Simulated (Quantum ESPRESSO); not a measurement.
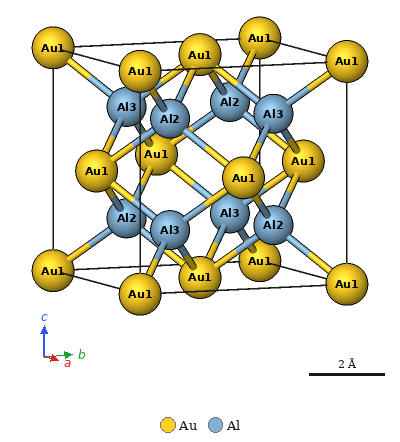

Figure 1. The structure (ball-and-stick view of the cell 4 times as large as that of the calculation, set on its symmetry axes, seen slightly off an axis; atoms are numbered from 1 in the order of the input). An atom can appear more than once, as a periodic image. Near neighbours in the periodic cell (some may lie outside the picture): Au has 8 Al at 2.60 Å; Al has 4 Au at 2.60 Å.

**Fields calculation, with input and output: Al$_{2}$Au (part 1 of 2)**

The run: fields calculation of Al$_{2}$Au (Fm-3m, 3 atoms in the cell). Method and program: Kohn-Sham DFT of a periodic cell, PBE with MBD, DFT+U, PseudoDojo 0.4.1 SR PBE standard, no spin polarisation (Quantum ESPRESSO 7.5).

The structure derives from an entry of the Crystallography Open Database.

The program's output
```
This program is part of the open-source Quantum ESPRESSO suite
     for quantum simulation of materials; please cite
         "P. Giannozzi et al., J. Phys.:Condens. Matter 21 395502 (2009);
         "P. Giannozzi et al., J. Phys.:Condens. Matter 29 465901 (2017);
         "P. Giannozzi et al., J. Chem. Phys. 152 154105 (2020);
          URL
     in publications or presentations arising from this work. More details at

     G-vector sticks info
     --------------------
     sticks:   dense  smooth     PW     G-vecs:    dense   smooth      PW
     Sum        1345    1345    397                32647    32647    5209

     Using Slab Decomposition

     bravais-lattice index     =            2
     lattice parameter (alat)  =      11.3384  a.u.
     unit-cell volume          =     364.4101 (a.u.)^3
     number of atoms/cell      =            3
     number of atomic types    =            2
     number of electrons       =        25.00
     number of Kohn-Sham states=           22
     kinetic-energy cutoff     =      76.0000  Ry
     charge density cutoff     =     304.0000  Ry
     scf convergence threshold =      6.0E-10
     mixing beta               =       0.3000
     number of iterations used =            8  plain     mixing
     Exchange-correlation= PBE
                           (   1   4   3   4   0   0   0)
     Hubbard projectors: atomic
     Hubbard parameters of DFT+U (Dudarev formulation) in eV:
     U(Au-5d) =  2.0000

     Internal variables: lda_plus_u =T, lda_plus_u_kind = 0

     Internal variables: orbital_resolved =F, hub_pot_fix =F, apply_U = F

     celldm(1)=  11.338357  celldm(2)=   0.000000  celldm(3)=   0.000000
     celldm(4)=   0.000000  celldm(5)=   0.000000  celldm(6)=   0.000000

     crystal axes: (cart. coord. in units of alat)
               a(1) = (  -0.500000   0.000000   0.500000 )
               a(2) = (   0.000000   0.500000   0.500000 )
               a(3) = (  -0.500000   0.500000   0.000000 )

     reciprocal axes: (cart. coord. in units 2 pi/alat)
               b(1) = ( -1.000000 -1.000000  1.000000 )
               b(2) = (  1.000000  1.000000  1.000000 )
               b(3) = ( -1.000000  1.000000 -1.000000 )

     PseudoPot. # 1 for Au read from file:
     Au.upf
     Pseudo is Norm-conserving + core correction, Zval = 19.0
     Generated using ONCVPSP code by D. R. Hamann
     Using radial grid of 1356 points,  7 beta functions with:
                l(1) =   0
                l(2) =   0
                l(3) =   1
                l(4) =   1
                l(5) =   2
                l(6) =   2
                l(7) =   3

     PseudoPot. # 2 for Al read from file:
     Al.upf
     Pseudo is Norm-conserving + core correction, Zval =  3.0
     Generated using ONCVPSP code by D. R. Hamann
     Using radial grid of 1876 points,  6 beta functions with:
                l(1) =   0
                l(2) =   0
                l(3) =   1
                l(4) =   1
                l(5) =   2
                l(6) =   2

     atomic species   valence    mass     pseudopotential
     Au               19.00   196.96660     Au( 1.00)
     Al                3.00    26.98150     Al( 1.00)

     No symmetry found

   Cartesian axes

     site n.     atom                  positions (alat units)
         1        Au     tau(   1) = (   0.0000000   0.0000000   0.0000000  )
         2        Al     tau(   2) = (  -0.7500000   0.7500000   0.7500000  )
         3        Al     tau(   3) = (  -0.2500000   0.2500000   0.2500000  )

     number of k points=   172  Fermi-Dirac smearing, width (Ry)=  0.0073

     Number of k-points >= 100: set verbosity='high' to print them.

     Dense  grid:    32647 G-vectors     FFT dimensions: (  45,  45,  45)

   TS-vdW initialization
   ---------------------

   Determining TS-vdW damping function parameters...
     ddamp = 20.000000
     sR =  0.940000
   Initializing species #   1 with atomic symbol Au
     Equispaced/Uniform radial atomic grid detected...
     Radial grid parameter: NrgpA is  1356.
     Radial grid parameter: gfctrA is  1.000000.
     Radial grid parameter: dxA is  0.010000.
     The number of valence electrons, eref, is        18.999998909639043.
     The reference free atom volume, vref, is       124.087849491063679 bohr^3.
     Determining intial radial grid cutoff...
     An acceptable radial grid cutoff was determined by retaining  787 of 1356 radial grid points.
     The magnitude of the atomic pseudo-density at the radial grid cutoff is  3.161394E-06.
     Using this radial grid cutoff value of         7.860000000000000 au:
     The free atom volume computed with this cutoff is       122.854545206481490 bohr^3 with an error of  0.994%.
     Linear grid spacing was computed as:         0.008860000000000 bohr.
     The free atom static dipole polarizability is     36.500000 bohr^3.
     The free atom homonuclear C6 coefficient is    298.000000 Hartree bohr^6.
     The free atom vdW radius is      3.860000 bohr.
   Initializing species #   2 with atomic symbol Al
     Equispaced/Uniform radial atomic grid detected...
     Radial grid parameter: NrgpA is  1876.
     Radial grid parameter: gfctrA is  1.000000.
     Radial grid parameter: dxA is  0.010000.
     The number of valence electrons, eref, is         2.999999041551626.
     The reference free atom volume, vref, is       122.209554112692658 bohr^3.
     Determining intial radial grid cutoff...
     An acceptable radial grid cutoff was determined by retaining 1163 of 1876 radial grid points.
     The magnitude of the atomic pseudo-density at the radial grid cutoff is  3.046457E-07.
     Using this radial grid cutoff value of        11.619999999999999 au:
     The free atom volume computed with this cutoff is       120.992944690763906 bohr^3 with an error of  0.996%.
     Linear grid spacing was computed as:         0.012620000000000 bohr.
     The free atom static dipole polarizability is     60.000000 bohr^3.
     The free atom homonuclear C6 coefficient is    528.000000 Hartree bohr^6.
     The free atom vdW radius is      4.330000 bohr.
     Message from routine mbdlib:
     k-point shift ignored
     mbdlib: K-point grid set to   7  7  7, shift: 0.50

     Initial potential from superposition of free atoms

     starting charge      24.9950, renormalised to      25.0000

     STARTING HUBBARD OCCUPATIONS:

     =================== HUBBARD OCCUPATIONS ===================
     ------------------------ ATOM    1 ------------------------
     Tr[ns(  1)] =  10.00000
     eigenvalues:
       1.000  1.000  1.000  1.000  1.000
     eigenvectors (columns):
       1.000  0.000  0.000  0.000  0.000
       0.000  1.000  0.000  0.000  0.000
       0.000  0.000  1.000  0.000  0.000
       0.000  0.000  0.000  1.000  0.000
       0.000  0.000  0.000  0.000  1.000
     occupation matrix ns (before diag.):
       1.000  0.000  0.000  0.000  0.000
       0.000  1.000  0.000  0.000  0.000
       0.000  0.000  1.000  0.000  0.000
       0.000  0.000  0.000  1.000  0.000
       0.000  0.000  0.000  0.000  1.000

     Number of occupied Hubbard levels =   10.0000

     Atomic wfc used for Hubbard projectors are NOT orthogonalized

     Starting wfcs are   18 randomized atomic wfcs +    4 random wfcs

     Self-consistent Calculation

     iteration #  1     ecut=    76.00 Ry     beta= 0.30
     Davidson diagonalization with overlap
     ethr =  1.00E-02,  avg # of iterations =  6.3

     =================== HUBBARD OCCUPATIONS ===================
     ------------------------ ATOM    1 ------------------------
     Tr[ns(  1)] =   9.66124
     eigenvalues:
       0.959  0.959  0.959  0.977  0.977
     eigenvectors (columns):
       0.000  0.000 -0.001  0.348 -0.938
      -0.285 -0.565 -0.774  0.000  0.001
       0.431 -0.797  0.423  0.001 -0.000
       0.000 -0.001 -0.000 -0.938 -0.348
       0.856  0.213 -0.471 -0.000  0.001
     occupation matrix ns (before diag.):
       0.977 -0.000  0.000  0.000 -0.000
      -0.000  0.959  0.000 -0.000  0.000
       0.000  0.000  0.959 -0.000 -0.000
       0.000 -0.000 -0.000  0.977  0.000
      -0.000  0.000 -0.000  0.000  0.959

     Number of occupied Hubbard levels =    9.6612

     WARNING!!! Modifying starting ns matrices according to input values

     =================== HUBBARD OCCUPATIONS ===================
     ------------------------ ATOM    1 ------------------------
     Tr[ns(  1)] =   5.78200
     eigenvalues:
       0.284  0.320  0.436  0.857  0.994
     eigenvectors (columns):
      -0.000  0.000  0.348 -0.938 -0.001
       0.285 -0.565  0.000  0.001 -0.774
      -0.431 -0.797  0.001 -0.000  0.423
      -0.000 -0.001 -0.938 -0.348 -0.000
      -0.856  0.213 -0.000  0.001 -0.471
     occupation matrix ns (before diag.):
       0.806  0.000 -0.000  0.137 -0.000
       0.000  0.721 -0.216 -0.000  0.254
      -0.000 -0.216  0.434 -0.000 -0.148
       0.137 -0.000 -0.000  0.487 -0.000
      -0.000  0.254 -0.148 -0.000  0.443

     Number of occupied Hubbard levels =    5.7820

     total energy              =    -305.89058042 Ry
     estimated scf accuracy    <       0.32551770 Ry

     iteration #  2     ecut=    76.00 Ry     beta= 0.30
     Davidson diagonalization with overlap
     ethr =  1.30E-03,  avg # of iterations =  2.0

     total energy              =    -305.63578951 Ry
     estimated scf accuracy    <       0.20026502 Ry

     iteration #  3     ecut=    76.00 Ry     beta= 0.30
     Davidson diagonalization with overlap
     ethr =  8.01E-04,  avg # of iterations =  1.0

     total energy              =    -305.75068495 Ry
     estimated scf accuracy    <       0.13060346 Ry

     iteration #  4     ecut=    76.00 Ry     beta= 0.30
     Davidson diagonalization with overlap
     ethr =  5.22E-04,  avg # of iterations =  1.2

     total energy              =    -305.75424817 Ry
     estimated scf accuracy    <       0.00343877 Ry

     iteration #  5     ecut=    76.00 Ry     beta= 0.30
     Davidson diagonalization with overlap
     ethr =  1.38E-05,  avg # of iterations =  5.3

     total energy              =    -305.75434350 Ry
     estimated scf accuracy    <       0.00010758 Ry

     iteration #  6     ecut=    76.00 Ry     beta= 0.30
     Davidson diagonalization with overlap
     ethr =  4.30E-07,  avg # of iterations =  3.4

     total energy              =    -305.75440169 Ry
     estimated scf accuracy    <       0.00005010 Ry

     iteration #  7     ecut=    76.00 Ry     beta= 0.30
     Davidson diagonalization with overlap
     ethr =  2.00E-07,  avg # of iterations =  1.0

     total energy              =    -305.75440297 Ry
     estimated scf accuracy    <       0.00000054 Ry

     iteration #  8     ecut=    76.00 Ry     beta= 0.30
     Davidson diagonalization with overlap
     ethr =  2.18E-09,  avg # of iterations =  2.4

     total energy              =    -305.75440246 Ry
     estimated scf accuracy    <       0.00000010 Ry

     iteration #  9     ecut=    76.00 Ry     beta= 0.30
     Davidson diagonalization with overlap
     ethr =  4.07E-10,  avg # of iterations =  1.5

     total energy              =    -305.75440255 Ry
     estimated scf accuracy    <          5.3E-09 Ry

     iteration # 10     ecut=    76.00 Ry     beta= 0.30
     Davidson diagonalization with overlap
     ethr =  2.13E-11,  avg # of iterations =  2.9

     total energy              =    -305.75440257 Ry
     estimated scf accuracy    <          6.0E-10 Ry

     iteration # 11     ecut=    76.00 Ry     beta= 0.30
     Davidson diagonalization with overlap
     ethr =  2.42E-12,  avg # of iterations =  2.1
     Message from routine mbdlib:
     MBD wavefunction derivatives not yet supported. Performing non-self-consistent MBD calculation upon SCF convergence.

     End of self-consistent calculation

     =================== HUBBARD OCCUPATIONS ===================
     ------------------------ ATOM    1 ------------------------
     Tr[ns(  1)] =   9.85582
     eigenvalues:
       0.981  0.981  0.981  0.992  0.992
     eigenvectors (columns):
       0.000  0.000  0.000  0.178 -0.984
      -0.533  0.618  0.578  0.000  0.000
      -0.802 -0.151 -0.578  0.000 -0.000
      -0.000  0.000 -0.000 -0.984 -0.178
       0.270  0.772 -0.576 -0.000  0.000
     occupation matrix ns (before diag.):
       0.992 -0.000  0.000  0.000 -0.000
      -0.000  0.981 -0.000 -0.000 -0.000
       0.000 -0.000  0.981 -0.000  0.000
       0.000 -0.000 -0.000  0.992  0.000
      -0.000 -0.000  0.000  0.000  0.981

     Number of occupied Hubbard levels =    9.8558

     Number of k-points >= 100: set verbosity='high' to print the bands.

     the Fermi energy is    11.1683 ev

!    total energy              =    -305.82115178 Ry
     estimated scf accuracy    <          1.3E-11 Ry
     smearing contrib. (-TS)   =      -0.00237292 Ry
     internal energy E=F+TS    =    -305.81877887 Ry

     The total energy is F=E-TS. E is the sum of the following terms:
     one-electron contribution =    -170.73608775 Ry
     hartree contribution      =      92.52790208 Ry
     xc contribution           =     -56.44311365 Ry
     ewald contribution        =    -171.11115502 Ry
     Dispersion Correction     =      -0.06674917 Ry
     Hubbard energy            =       0.01042464 Ry

     convergence has been achieved in  11 iterations

     Forces acting on atoms (cartesian axes, Ry/au):

     atom    1 type  1   force =    -0.00000051    0.00000041    0.00000055
     atom    2 type  2   force =    -0.00012699    0.00012702    0.00012688
     atom    3 type  2   force =     0.00012750   -0.00012743   -0.00012744

     Total force =     0.000312     Total SCF correction =     0.000004

     Computing stress (Cartesian axis) and pressure

          total   stress  (Ry/bohr**3)                   (kbar)     P=       -7.92
  -0.00005382  -0.00000045  -0.00000045           -7.92       -0.07       -0.07
  -0.00000045  -0.00005382   0.00000044           -0.07       -7.92        0.07
  -0.00000045   0.00000044  -0.00005383           -0.07        0.07       -7.92

=------------------------------------------------------------------------------=
   JOB DONE.
=------------------------------------------------------------------------------=
```

The Quantum ESPRESSO run behind this (3 atoms in its input) needed 11 min of wall time on one thread of Intel Xeon Platinum 8581C (Emerald Rapids). The host was shared with other jobs.
